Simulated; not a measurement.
## Run report: ZrH, single-point calculation

ZrH (2 atoms in the cell), computed with DFT PBE, scalar-relativistic, plane waves, PAW, no spin polarisation.

The structure derives from a Materials Project entry. Figures and captions count atoms from 1; the log counts them from 0 in places.

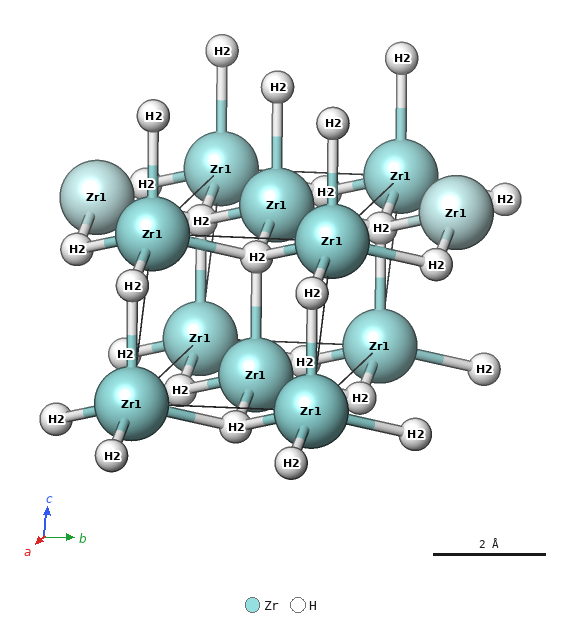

*The structure as given in the input (ball-and-stick view of the cell 2 times as large as that of the calculation, set on its symmetry axes, seen slightly off an axis; neighbours outside the cell are drawn fainter; atoms are numbered from 1 in the order of the input).*

Near neighbours in the crystal (not all of them lie inside the picture): Zr has 4 H at 1.84 to 2.14 Å; H has 4 Zr at 1.84 to 2.14 Å.

### Input file
```yaml
crystal:
  lattice:
    - [-1.6436041542, 1.6436041542, 2.4843483301]
    - [1.6436041542, -1.6436041542, 2.4843483301]
    - [1.6436041542, 1.6436041542, -2.4843483301]
  atoms:
    - { symbol: Zr, position: [-0.0002702029, 0.0003298191, 0.000600022] }
    - { symbol: H, position: [0.7744530927, 0.2201516967, 0.445698604] }
basis:
  ecutwfc: 520.0
kpoints:
  mp_grid: { grid: [20, 20, 20] }
hamiltonian:
  xc: pbe
scf:
  occupations: { method: gaussian, width: 0.15 }
output:
  forces: true
  stress: true
  eigenvalues: true
```

Launched with:
```bash
dft run input.yaml --threads 1 --pin off --max-ram 2048MiB --backend cpu --events-out ev --progress --plain --runs-dir out
```

### Output
```
Engine: dft, x86_64-unknown-linux-gnu
Pseudopotentials: kind: paw
Pseudopotential: Zr, paw, valence charge 12, recommended cutoff 420 eV (normal), Zr.paw
Pseudopotential: H, paw, valence charge 1, recommended cutoff 420 eV (normal), H.paw
Functional definition: PBE
  parameter kappa = 0.804
  parameter beta = 0.06672455060314922
  exchange = pbe_x(kappa = kappa, mu = beta*pi^2/3)
  correlation = pbe_c(beta = beta)
Crystal: 2 atoms, lattice volume = 26.845 Å³
Basis set: ecut = 520 eV, 717 PW (Γ), exchange–correlation on 54×54×54 points (8 copies of the dense FFT grid, shifted against one another)
Bands: 11, of which v1, the nominal top of the filled ones, is band 7 counted from 1 (6 counted from 0)
Symmetry: 2 space group operations
Space group: Cm (ITA 8), of the structure as read, at distance tolerance 3.0e-5 Å
k-points: 2112 of 8000 (time reversal used)
Non-local potential: Zr, projectors of the file, l = 0: 3, l = 1: 2, l = 2: 2, l = 3: 2
Non-local potential: H, projectors of the file, l = 0: 2, l = 1: 1
PAW form: soft (Blöchl's): semilocal exchange-correlation on the pseudo side does not see the compensation charge
PAW one-centre angular grid: Zr, 590 points (default); XC on 64 Gauss nodes
PAW one-centre angular grid: H, 110 points (default); XC on 64 Gauss nodes
Initial density: superposition of atomic densities (neutral atoms: chi_scale 0, normalization atom), corrected by the library's trained network
Initial wavefunctions: pseudopotential atomic-orbital guess
Functional: x = pbe(κ = 0.804, μ = 0.2195149727645171), c = pbe(β = 0.06672455060314922)
SCF iter   1: F=—  HF=-4200.235899 eV  |F-HF|=—  |Δ(HF+E_count)|=         —  Δρ=5.62e-3  dr2=7.91e-3  ethr=1.77e-3  ⟨swp⟩=5.1  Hψ=125083  notcnv=0
preconditioner: auto → none  [metal: Δε(μ)=0.001 eV  Ē_g=6.889 eV  σ=0.150 eV  W_gap=0.00  n_scr=8 (ndim 8)  ℏωp=16.0 eV  f_vac=0.000  D(μ)=1.49/eV (n_scr^D=14)  sad-step TF]
SCF iter   2: F=—  HF=-4200.235017 eV  |F-HF|=—  |Δ(HF+E_count)|=   8.82e-4  Δρ=3.40e-3  dr2=3.12e-3  ethr=6.09e-5  ⟨swp⟩=1.0  Hψ=40153  notcnv=0
SCF iter   3: F=—  HF=-4200.234499 eV  |F-HF|=—  |Δ(HF+E_count)|=   5.18e-4  Δρ=4.71e-4  dr2=5.09e-5  ethr=2.40e-5  ⟨swp⟩=2.0  Hψ=26901  notcnv=0
SCF iter   4: F=—  HF=-4200.234484 eV  |F-HF|=—  |Δ(HF+E_count)|=   1.45e-5  Δρ=1.32e-4  dr2=2.28e-6  ethr=3.91e-7  ⟨swp⟩=2.1  Hψ=35074  notcnv=0
SCF iter   5: F=—  HF=-4200.234485 eV  |F-HF|=—  |Δ(HF+E_count)|=   6.30e-7  Δρ=3.03e-5  dr2=1.45e-7  ethr=1.75e-8  ⟨swp⟩=2.4  Hψ=34533  notcnv=0
SCF iter   6: F=-4200.234485 eV  HF=-4200.234485 eV  |F-HF|=2.37e-9  |Δ(HF+E_count)|=   1.49e-8  Δρ=5.24e-6  dr2=4.72e-9  ethr=7.69e-10  ⟨swp⟩=4.3  Hψ=77923  notcnv=0
SCF 1 converged in 6 iterations: F = -4200.234485 eV  dr2 = 4.72e-9
  greatest PAW one-centre occupation: 0.996 electrons in one spin orbital (limit 2), on the Zr atom at site 0 (counted from 0), in its partial waves of l = 0
```

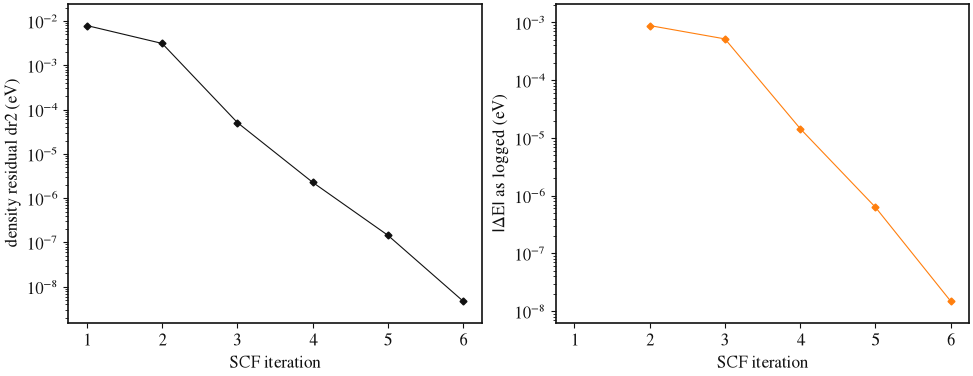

*Convergence of the self-consistent field: density residual dr2 and size of the energy change against the SCF iteration.*

The residual falls at every step.

```
SCF converged after 6 iterations
Free energy (F): -4200.234485 eV
Harris-Foulkes:  -4200.234485 eV  (|F-HF|=2.37e-9)
Internal energy: -4200.217786 eV  (E = F + TS)
E sigma→0 (E₀):  -4200.226136 eV
Entropy (-TS):   -0.016699 eV (-8.350 meV/atom)
Fermi energy:    12.160799 eV
--- Per-component energies (eV) ---
  E_band       = -114.931809
  E_kinetic    = 347.064344
  E_local      = -675.592088  (includes V_loc(G=0)·N_el)
  E_nonlocal   = 80.691055
  E_hartree    = 208.387872
  E_xc         = -171.054494
  E_vxc        = -203.092056  (∫ρ·V_xc dr)
  E_paw        = -2954.341795  (= ΣΔE_a)
  E_vpaw       = -80.777006  (= ΣTr[D̂ρ^β])
  E_aug_tail   = -0.000325  (compensation charges beyond the density's cutoff)
  E_ewald      = -1035.372356
  E_smearing   = -0.016699  (= −TS)
  E_closure    = -0.000000  (closes the sum)
  Σ components = -4200.234485   (vs F -4200.234485, Δ=0.00e0)
--- Forces (eV/Å), atoms counted from 1 ---
  atom   1  Zr    -1.27696025     0.00000000     0.94528850
  atom   2  H      1.27695051     0.00000000    -0.94528231
  max |Σ_I F_I| component: 9.74e-6 eV/Å
--- Stress (GPa, compression-positive) ---
        6.373150       0.000000      -7.634111
        0.000000      -3.368872       0.000000
       -7.634111       0.000000       1.834966
  P = ⅓ Tr σ = 1.6131 GPa (16.131 kbar)
--- Band table (eV; the first three rows and the last of 2112) ---
  k-point 0: bands = ["-36.6796", "-14.3968", "-14.3702", "-14.3635", "4.3309", "12.2401", "12.7782", "13.0183", "14.5916", "15.4886", "16.6146"]
  k-point 1: bands = ["-36.6767", "-14.4038", "-14.3838", "-14.3732", "4.4082", "12.2283", "12.6698", "13.0105", "14.6150", "15.3930", "16.9163"]
  k-point 2: bands = ["-36.6683", "-14.4417", "-14.4112", "-14.3953", "4.6320", "11.9236", "12.6600", "13.1114", "14.6067", "15.1775", "17.6696"]
  k-point 2111: bands = ["-36.5846", "-15.0219", "-14.5582", "-14.5465", "6.8359", "9.5034", "12.2437", "16.6675", "16.6858", "16.8809", "20.6259"]
```

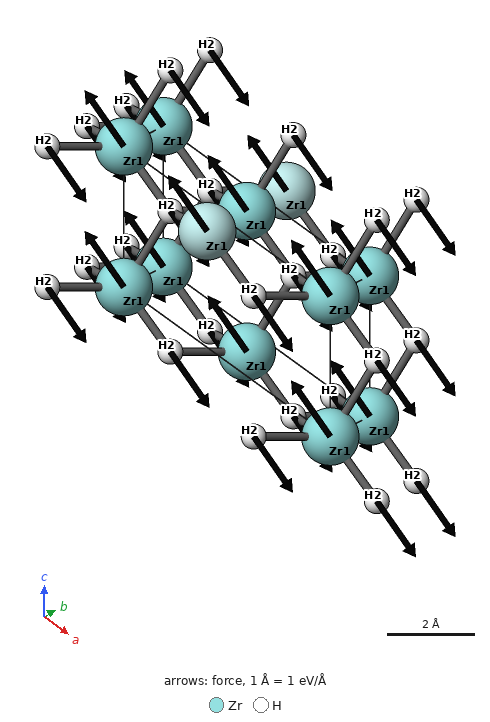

*Forces on the atoms as black arrows (ball-and-stick view of the cell 2 times as large as that of the calculation, set on its symmetry axes, seen slightly off an axis; neighbours outside the cell are drawn fainter; atoms are numbered from 1 in the order of the input).*

The largest act on Zr1 (1.59 eV/Å); H2 (1.59 eV/Å). The geometry is not a stationary point of this energy.

### Summary

| quantity | value |
| --- | --- |
| outcome | converged |
| space group (tolerance 0.01 Å) | Cm (8) |
| electrons treated | 13 |
| free energy | −4200.2345 eV |
| Fermi energy | 12.161 eV |
| gap on the k-point mesh | none (metallic) |
| pressure | 1.61 GPa |
| largest force (length of the vector) | 1.589 eV/Å |
| hardware | 1 thread of AMD EPYC (Zen 3), 32 GiB of memory available, shared host |
| wall time | 48 s |
| peak memory | 1.3 GiB |
